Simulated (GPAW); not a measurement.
# The Cu K absorption edge of CuSe₂, by direction of the field

CuSe₂, orthorhombic, space group Pnnm (No. 58), a = 5.025 Å, b = 6.194 Å and c = 3.745 Å. The absorbing Cu atom has six Se at 2.56 Å as nearest neighbours. GPAW gave the spectrum, with LDA and dipole transitions into the empty bands. One of the 24 atoms of the repeated cell carries a core hole, and the excited electron sits in the lowest empty state. Each line is drawn as a Gaussian of 1.55 eV full width that widens to 3.5 eV at 25 eV.

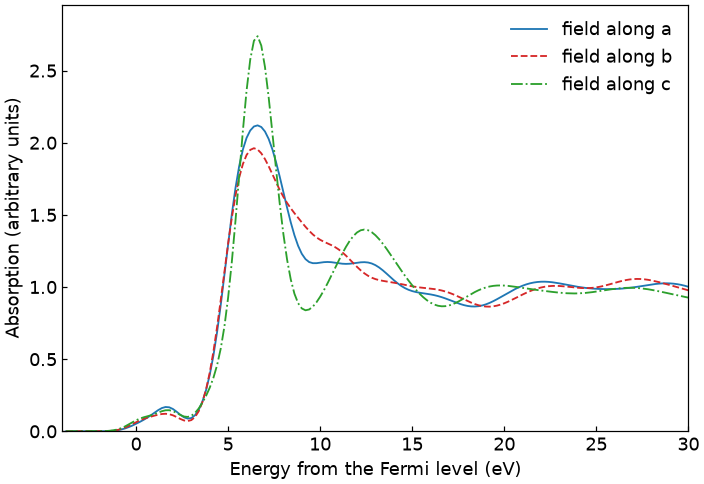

The highest maximum belongs to the field along c, at 6.6 eV; the curve for the field along a peaks at 6.6 eV with 77 % of that height and the curve for the field along b peaks at 6.4 eV with 72 % of that height. At a K edge the field picks out the empty p states that point along it, so the difference shows how these are oriented. The holes repeat every 8.0 Å, close enough that they may still act on each other.

Unless a measurement is named, the values are calculated.

Wall times of the underlying runs (GPAW, LDA, CuSe2, cutoff 430 eV), all on 4 MPI ranks of Arm Neoverse V2, shared host:

| run | atoms | k-mesh | spectrum's k-mesh | empty bands | core hole | wall time |
| --- | --- | --- | --- | --- | --- | --- |
| SCF | 6 | 5×4×7 | – | – | – | 15 s |
| core-level spectrum | 24 | 4×4×4 | 4×4×4 | 279 | XCH | 21 min |
